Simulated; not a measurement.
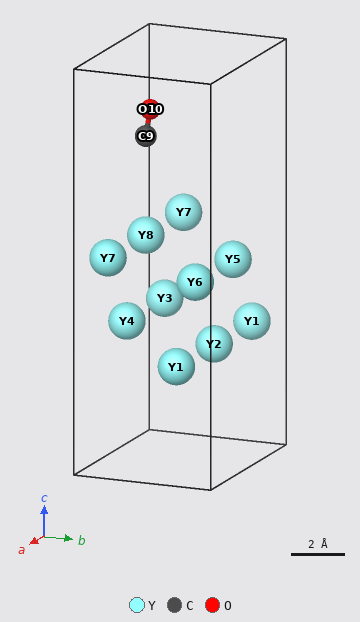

**Figure 1.** The structure as given in the input (ball-and-stick view of the cell of the calculation, with the vacuum cut short, seen slightly off an axis; atoms are numbered from 1 in the order of the input).

## Single-point calculation, with input and output: Y$_{8}$CO

System: Y$_{8}$CO (slab, 10 atoms in the cell).
Method: DFT PBE, scalar-relativistic, plane waves, PAW, no spin polarisation.

The structure derives from an entry of the Crystallography Open Database. Figures and captions count atoms from 1; the log counts them from 0 in places.

The program's output:
```
Engine: dft, x86_64-unknown-linux-gnu
Pseudopotentials: kind: paw
Pseudopotential: Y, paw, valence charge 11, recommended cutoff 420 eV (normal), Y.paw
Pseudopotential: C, paw, valence charge 4, recommended cutoff 420 eV (normal), C.paw
Pseudopotential: O, paw, valence charge 6, recommended cutoff 420 eV (normal), O.paw
Functional definition: PBE
  parameter kappa = 0.804
  parameter beta = 0.06672455060314922
  exchange = pbe_x(kappa = kappa, mu = beta*pi^2/3)
  correlation = pbe_c(beta = beta)
Crystal: 10 atoms, lattice volume = 912.785 Å³
Basis set: ecut = 420 eV, 17867 PW (Γ), exchange–correlation on 100×80×300 points (8 copies of the dense FFT grid, shifted against one another)
Bands: 59, of which v1, the nominal top of the filled ones, is band 49 counted from 1 (48 counted from 0)
Symmetry: 1 space group operations
Space group: P1 (ITA 1), of the structure as read, at distance tolerance 9.7e-5 Å
k-points: 11 of 20 (time reversal used)
Non-local potential: Y, projectors of the file, l = 0: 3, l = 1: 2, l = 2: 2, l = 3: 1
Non-local potential: C, projectors of the file, l = 0: 2, l = 1: 2, l = 2: 1
Non-local potential: O, projectors of the file, l = 0: 2, l = 1: 2, l = 2: 1
PAW form: soft (Blöchl's): semilocal exchange-correlation on the pseudo side does not see the compensation charge
PAW one-centre angular grid: Y, 590 points (default); XC on 64 Gauss nodes
PAW one-centre angular grid: C, 110 points (default); XC on 64 Gauss nodes
PAW one-centre angular grid: O, 110 points (default); XC on 64 Gauss nodes
Initial density: superposition of atomic densities (neutral atoms: chi_scale 0, normalization atom), corrected by the library's trained network
Initial wavefunctions: pseudopotential atomic-orbital guess
Functional: x = pbe(κ = 0.804, μ = 0.2195149727645171), c = pbe(β = 0.06672455060314922)
SCF iter   1: F=—  HF=-31601.351423 eV  |F-HF|=—  |Δ(HF+E_count)|=         —  Δρ=3.44e-3  dr2=3.98e-1  ethr=1.77e-3  p=-0.248 e·Å  D=-4.92e-2 V/Å  ΔV_dip=1.08 eV  dr2_dipole=1.03e-1  V_vac-E_F(+/−)=3.94/2.86 eV  ⟨swp⟩=9.5  Hψ=2967  notcnv=0
efield: sawtooth ramp at fractional position 0.8670 (placed from the atoms, in the widest stretch of the axis that holds none; the zero of the levels goes with the place), width 0.0400; the density the first Hamiltonian is built on has a dipole p = -0.248 e·Å; the dipole correction subtracts the counter field D = -4.92e-2 V/Å, which shifts the + side's vacuum level by +1.08 eV against the − side's; the planar-averaged density in the ramp window peaks in size at 1.1e-4 e/Å³
preconditioner: auto → LDOS  [metal: Δε(μ)=0.039 eV  Ē_g=3.482 eV  σ=0.100 eV  W_gap=0.22  n_scr=102 (ndim 8)  ℏωp=7.0 eV  f_vac=0.566  D(μ)=14.08/eV (n_scr^D=78)  β→1.0]
SCF iter   2: F=—  HF=-31601.311170 eV  |F-HF|=—  |Δ(HF+E_count)|=   4.03e-2  Δρ=1.96e-3  dr2=6.11e-2  ethr=4.07e-4  p=-0.052 e·Å  D=-1.04e-2 V/Å  ΔV_dip=0.23 eV  dr2_dipole=6.48e-4  V_vac-E_F(+/−)=3.36/3.13 eV  ⟨swp⟩=4.0  Hψ=1076  notcnv=0  defer=16
SCF iter   3: F=—  HF=-31601.313418 eV  |F-HF|=—  |Δ(HF+E_count)|=   2.25e-3  Δρ=1.53e-3  dr2=2.92e-2  ethr=6.24e-5  p=-0.046 e·Å  D=-9.19e-3 V/Å  ΔV_dip=0.20 eV  dr2_dipole=5.22e-4  V_vac-E_F(+/−)=3.36/3.16 eV  ⟨swp⟩=2.4  Hψ=1212  notcnv=0  defer=16
SCF iter   4: F=—  HF=-31601.311683 eV  |F-HF|=—  |Δ(HF+E_count)|=   1.73e-3  Δρ=6.92e-4  dr2=9.25e-3  ethr=2.98e-5  p=-0.035 e·Å  D=-6.86e-3 V/Å  ΔV_dip=0.15 eV  dr2_dipole=2.29e-5  V_vac-E_F(+/−)=3.34/3.19 eV  ⟨swp⟩=2.0  Hψ=1086  notcnv=0  defer=16
SCF iter   5: F=—  HF=-31601.310699 eV  |F-HF|=—  |Δ(HF+E_count)|=   9.85e-4  Δρ=1.24e-4  dr2=4.87e-4  ethr=9.44e-6  p=-0.031 e·Å  D=-6.24e-3 V/Å  ΔV_dip=0.14 eV  dr2_dipole=1.42e-7  V_vac-E_F(+/−)=3.34/3.21 eV  ⟨swp⟩=2.0  Hψ=1065  notcnv=0  defer=16
SCF iter   6: F=—  HF=-31601.310870 eV  |F-HF|=—  |Δ(HF+E_count)|=   1.71e-4  Δρ=5.83e-5  dr2=7.56e-5  ethr=4.97e-7  p=-0.028 e·Å  D=-5.63e-3 V/Å  ΔV_dip=0.12 eV  dr2_dipole=1.74e-7  V_vac-E_F(+/−)=3.34/3.22 eV  ⟨swp⟩=2.5  Hψ=831  notcnv=0  defer=16
SCF iter   7: F=—  HF=-31601.310415 eV  |F-HF|=—  |Δ(HF+E_count)|=   4.55e-4  Δρ=1.61e-5  dr2=6.32e-6  ethr=7.72e-8  p=-0.027 e·Å  D=-5.42e-3 V/Å  ΔV_dip=0.12 eV  dr2_dipole=1.56e-7  V_vac-E_F(+/−)=3.34/3.22 eV  ⟨swp⟩=3.0  Hψ=1248  notcnv=0  defer=16
SCF iter   8: F=—  HF=-31601.310420 eV  |F-HF|=—  |Δ(HF+E_count)|=   4.80e-6  Δρ=5.76e-6  dr2=7.08e-7  ethr=6.45e-9  p=-0.027 e·Å  D=-5.37e-3 V/Å  ΔV_dip=0.12 eV  dr2_dipole=1.57e-8  V_vac-E_F(+/−)=3.34/3.22 eV  ⟨swp⟩=2.9  Hψ=1081  notcnv=0  defer=16
SCF iter   9: F=—  HF=-31601.310420 eV  |F-HF|=—  |Δ(HF+E_count)|=   5.81e-7  Δρ=2.07e-6  dr2=1.30e-7  ethr=7.22e-10  p=-0.027 e·Å  D=-5.33e-3 V/Å  ΔV_dip=0.12 eV  dr2_dipole=2.96e-9  V_vac-E_F(+/−)=3.34/3.22 eV  ⟨swp⟩=2.7  Hψ=1114  notcnv=0  defer=16
SCF iter  10: F=-31601.310420 eV  HF=-31601.310420 eV  |F-HF|=5.99e-9  |Δ(HF+E_count)|=   5.23e-8  Δρ=8.19e-7  dr2=1.44e-8  ethr=1.02e-10  p=-0.027 e·Å  D=-5.33e-3 V/Å  ΔV_dip=0.12 eV  dr2_dipole=4.74e-10  V_vac-E_F(+/−)=3.34/3.22 eV  ⟨swp⟩=19.2  Hψ=2768  notcnv=0
WARN: efield: at this solve's end the planar-averaged density reaches 2.03e-5 e/Å³ inside the ramp window [0.8216, 0.9525] (bound 1e-5 e/Å³); the window's nearer edge stands 5.04 Å from this solve's nearest atom along the axis. Its work functions, free energy, forces, stress, dipole, levels and responses can be off, and this figure does not tell by how much. A short vacuum, a low `basis.ecutwfc` or `basis.ecutrho_ratio` and negative occupations (`scf.occupations.method`) can put density there. See the manual's quickstart, § The vacuum guard
SCF 1 converged in 10 iterations: F = -31601.310420 eV  dr2 = 1.44e-8
  greatest PAW one-centre occupation: 0.994 electrons in one spin orbital (limit 2), on the Y atom at site 1 (counted from 0), in its partial waves of l = 0
```

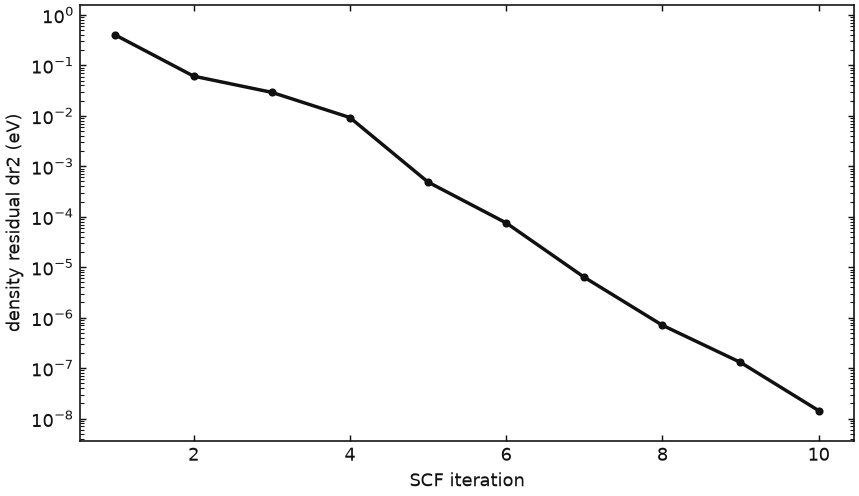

**Figure 2.** Convergence of the self-consistent field: density residual dr2 against the SCF iteration. The residual falls at every step.

```
SCF converged after 10 iterations
Free energy (F): -31601.310420 eV
Harris-Foulkes:  -31601.310420 eV  (|F-HF|=5.99e-9)
Internal energy: -31601.238614 eV  (E = F + TS)
E sigma→0 (E₀):  -31601.274517 eV
Entropy (-TS):   -0.071807 eV (-7.181 meV/atom)
Fermi energy:    0.700058 eV
Dipole field:    D = -0.005346 V/Å  (p = -0.026968 e·Å, saw-weighted, corrected)
Work function:   Φ+ = 3.3419 eV   Φ− = 3.2240 eV
Levels:          The Fermi level and band energies are counted from a zero that moves with the ramp; work functions are not
Vacuum region:   at the solve's end the planar-averaged density reaches 2.03e-5 e/Å³ inside the ramp window [0.8216, 0.9525] (bound 1e-5 e/Å³)
--- Per-component energies (eV) ---
  E_band       = -1861.628444
  E_kinetic    = 2681.834467
  E_local      = -37903.836933  (includes V_loc(G=0)·N_el)
  E_nonlocal   = 480.200731
  E_hartree    = 17538.254683
  E_xc         = -1494.925822
  E_vxc        = -1727.711246  (∫ρ·V_xc dr)
  E_paw        = -22859.363910  (= ΣΔE_a)
  E_vpaw       = -467.672746  (= ΣTr[D̂ρ^β])
  E_aug_tail   = 0.002445  (compensation charges beyond the density's cutoff)
  E_efield     = 0.000072  (sawtooth field / dipole correction)
  E_vefield    = -0.972278  (∫n·V_field dr)
  E_ewald      = 9956.595654
  E_smearing   = -0.071807  (= −TS)
  E_closure    = -0.000000  (closes the sum)
  Σ components = -31601.310420   (vs F -31601.310420, Δ=0.00e0)
--- Forces (eV/Å), atoms counted from 1 ---
  atom   1  Y      0.00236719     0.00142889    -0.16151461
  atom   2  Y     -0.00223639    -0.00309365    -0.16229951
  atom   3  Y     -0.00409145     0.00199675     0.18213399
  atom   4  Y      0.00471633     0.00172379     0.18058130
  atom   5  Y      0.01399396    -0.00277990    -0.00984360
  atom   6  Y     -0.01263339    -0.00153969    -0.00028921
  atom   7  Y     -0.00746630     0.00047221    -0.01580772
  atom   8  Y     -0.00036552    -0.01900466     0.17027707
  atom   9  C      0.34443751     0.55620635     2.10063872
  atom  10  O     -0.33872409    -0.53540789    -2.28384165
  max |Σ_I F_I| component: 3.48e-5 eV/Å
--- Band table (eV; the first three rows and the last of 11) ---
  k-point 0: bands = ["-42.5228", "-42.4895", "-42.4647", "-42.4463", "-41.9054", "-41.8912", "-41.8594", "-41.8430", "-24.8982", "-22.6097", "-22.5778", "-22.5747", "-22.5670", "-22.5665", "-22.5241", "-22.5182", "-22.5131", "-22.4797", "-22.4325", "-22.3127", "-22.2674", "-22.0199", "-22.0171", "-21.9851", "-21.9579", "-21.9392", "-21.9372", "-21.8329", "-21.7994", "-21.7871", "-21.7516", "-21.6864", "-21.6696", "-10.1679", "-7.6047", "-7.5871", "-5.3434", "-3.3413", "-1.8803", "-0.8849", "-0.5944", "-0.4634", "-0.3126", "-0.3015", "0.0216", "0.0479", "0.2938", "0.3895", "0.4301", "0.7178", "0.8133", "1.0124", "1.0674", "1.2312", "1.5629", "1.7431", "1.7920", "1.8542", "1.9751"]
  k-point 1: bands = ["-42.5226", "-42.4894", "-42.4643", "-42.4463", "-41.9024", "-41.8875", "-41.8633", "-41.8467", "-24.8981", "-22.6153", "-22.5797", "-22.5778", "-22.5756", "-22.5520", "-22.5317", "-22.5300", "-22.4988", "-22.4850", "-22.4468", "-22.3099", "-22.2655", "-22.0009", "-21.9895", "-21.9869", "-21.9741", "-21.9448", "-21.9326", "-21.8006", "-21.7973", "-21.7878", "-21.7564", "-21.6993", "-21.6885", "-10.1678", "-7.6042", "-7.5910", "-5.3377", "-3.0899", "-1.7464", "-0.8759", "-0.7710", "-0.5733", "-0.4941", "-0.3858", "0.1786", "0.2492", "0.4565", "0.4745", "0.5857", "0.6078", "0.6512", "1.1279", "1.2667", "1.2984", "1.3560", "1.6071", "1.7331", "1.8184", "1.9587"]
  k-point 2: bands = ["-42.5222", "-42.4893", "-42.4638", "-42.4463", "-41.8955", "-41.8793", "-41.8714", "-41.8549", "-24.8981", "-22.6206", "-22.5903", "-22.5883", "-22.5702", "-22.5563", "-22.5507", "-22.5239", "-22.4909", "-22.4752", "-22.4670", "-22.3052", "-22.2624", "-21.9975", "-21.9753", "-21.9585", "-21.9538", "-21.9527", "-21.9414", "-21.7882", "-21.7677", "-21.7667", "-21.7647", "-21.7449", "-21.7140", "-10.1676", "-7.6036", "-7.5973", "-5.3285", "-2.4009", "-1.5274", "-1.3065", "-0.8181", "-0.6925", "-0.6647", "-0.5502", "-0.2105", "0.3655", "0.5022", "0.6268", "0.7462", "0.9677", "1.0038", "1.2631", "1.3109", "1.4014", "1.4328", "1.5532", "1.7543", "1.7951", "1.8217"]
  k-point 10: bands = ["-42.5198", "-42.4917", "-42.4563", "-42.4538", "-41.8876", "-41.8872", "-41.8635", "-41.8628", "-24.8981", "-22.6081", "-22.5728", "-22.5618", "-22.5616", "-22.5336", "-22.5059", "-22.4803", "-22.4752", "-22.4552", "-22.4401", "-22.4139", "-22.4117", "-21.9655", "-21.9651", "-21.9435", "-21.9428", "-21.8883", "-21.8878", "-21.8682", "-21.8671", "-21.7669", "-21.7662", "-21.7291", "-21.7287", "-10.1675", "-7.6043", "-7.5973", "-5.3268", "-1.6626", "-1.6507", "-0.8838", "-0.8697", "-0.5505", "-0.5328", "-0.0483", "-0.0283", "0.3383", "0.3395", "0.4490", "0.4496", "1.0187", "1.0390", "1.1751", "1.2260", "1.2998", "1.3704", "1.4302", "1.4447", "1.5552", "1.5719"]
```

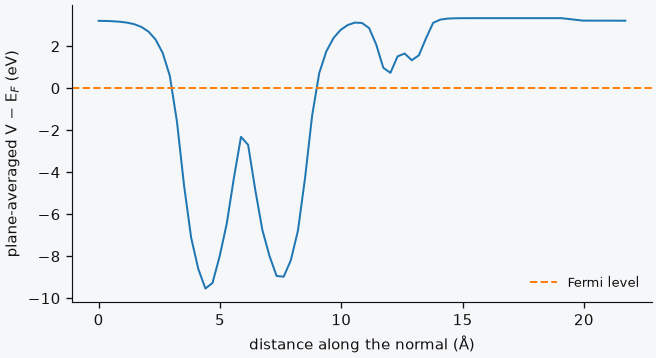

**Figure 3.** Plane average of the electrostatic potential energy of an electron across the cell, from the Fermi level. The vacuum level lies 3.34 eV above the Fermi level on the upper side and 3.22 eV on the lower.

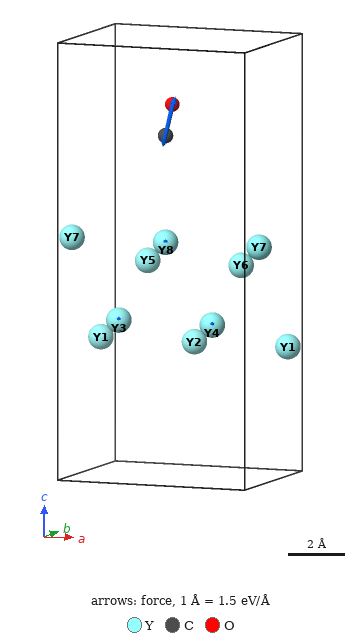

**Figure 4.** Forces on the atoms as blue arrows (ball-and-stick view of the cell of the calculation, with the vacuum cut short, seen slightly off an axis; atoms are numbered from 1 in the order of the input); the smallest are left out. The largest act on O10 (2.37 eV/Å); C9 (2.20 eV/Å). The geometry is not a stationary point of this energy.

This output came from the following input.

The input:
```yaml
crystal:
  lattice:
    - [7.3129608291, 0.0, 0.0]
    - [0.0, 5.6740148963, 0.0]
    - [0.0, 0.0, 21.9980757826]
  atoms:
    - { symbol: "Y", position: [0.0, 0.75, 0.1818340858] }
    - { symbol: "Y", position: [0.5, 0.75, 0.1818340858] }
    - { symbol: "Y", position: [0.25, 0.25, 0.2298171451] }
    - { symbol: "Y", position: [0.75, 0.25, 0.2298171451] }
    - { symbol: "Y", position: [0.25, 0.75, 0.3130925676] }
    - { symbol: "Y", position: [0.75, 0.75, 0.3130925676] }
    - { symbol: "Y", position: [0.0, 0.25, 0.3635806996] }
    - { symbol: "Y", position: [0.5, 0.25, 0.3635806996] }
    - { symbol: C, position: [0.5, 0.25, 0.5413235185] }
    - { symbol: O, position: [0.5222388283, 0.2944776565, 0.592258608] }
basis:
  ecutwfc: 420
kpoints:
  mp_grid: { grid: [4, 5, 1] }
hamiltonian:
  xc: pbe
scf:
  occupations: { method: gaussian, width: 0.1 }
output:
  forces: true
  eigenvalues: true
efield:
  axis: 3
  dipole_correction: true
  ramp_width: 0.04
```

Launch command:
```bash
dft run input.yaml --threads 4 --pin off --max-ram 12288MiB --backend cpu --events-out ev --progress --plain --runs-dir out
```

Results in brief:

```tsv
quantity	value
outcome	converged
electrons treated	98
free energy	−31601.3104 eV
work function, top face	3.34 eV
work function, bottom face	3.22 eV
Fermi energy	0.700 eV
gap on the k-point mesh	none (metallic)
work function (upper face)	3.34 eV
largest force (length of the vector)	2.370 eV/Å
hardware	4 threads of Intel Xeon (Sapphire Rapids), 16 GiB of memory available, shared host
wall time	11 s (CPU time 36 s)
peak memory	1.6 GiB
```

Remarks:

The program warns: the density in the vacuum is higher than it should be, so vacuum levels may be off.
